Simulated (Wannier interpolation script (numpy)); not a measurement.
# Spin Hall conductivity of BiSb

BiSb (space group R3m, No. 160); a = 4.453 Å and c = 11.925 Å. PBE with spin–orbit coupling in the unnamed code, Wannier interpolation from 4 × 4 × 4 to 84 × 84 × 84 k-points, with Fermi occupations at 300 K. The component σ^z_xy gives the flow along x of spin along z when the field points along y; the unit is (ħ/e) S/cm, and numbers given in ħ/2e are twice as large. Here x lies along a and z along c.

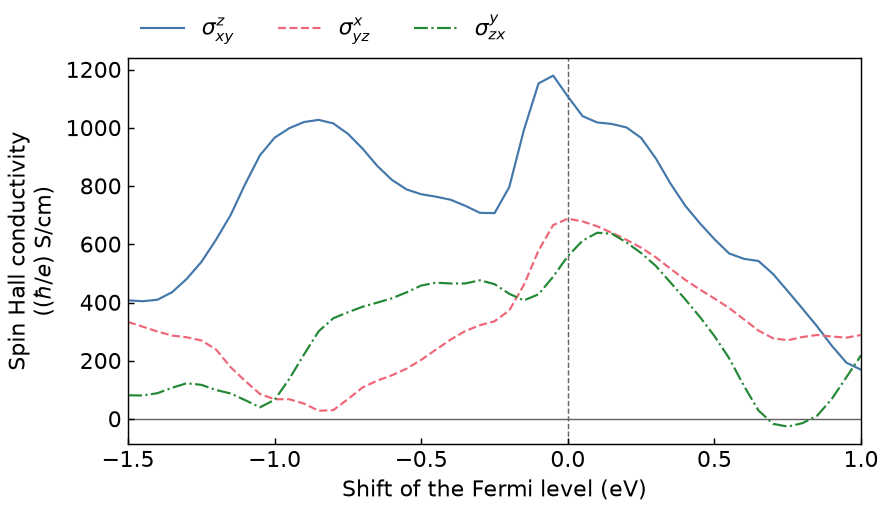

At the Fermi level the component σ^z_xy is 1110 (ħ/e) S/cm. Within 0.1 eV to either side it lies between 1020 and 1180 (ħ/e) S/cm. σ^z_xy keeps its sign over the range shown. Other potentials or Wannier functions can move such values by a tenth or more. Small kinks in the curve can come from the finite mesh. The other components shown are σ^x_yz = 688 and σ^y_zx = 559 (ħ/e) S/cm at the Fermi level, so the response depends on how spin and current lie to the crystal axes. The shift moves the filling alone; the bands stay those of the pure crystal. Only the intrinsic part is computed, which comes from the bands of the perfect crystal; scattering at impurities adds to it in experiment. The run says nothing on whether this crystal structure is the stable one.

Measured cost: 22 s on 4 threads of Intel Xeon Platinum 8488C (Sapphire Rapids), shared host (Wannier interpolation script, sums over meshes up to 84×84×84, PBE, spin-orbit, BiSb, 2 atoms, k-mesh 4×4×4, cutoff 420 eV). The earlier runs whose files it reads are not counted.
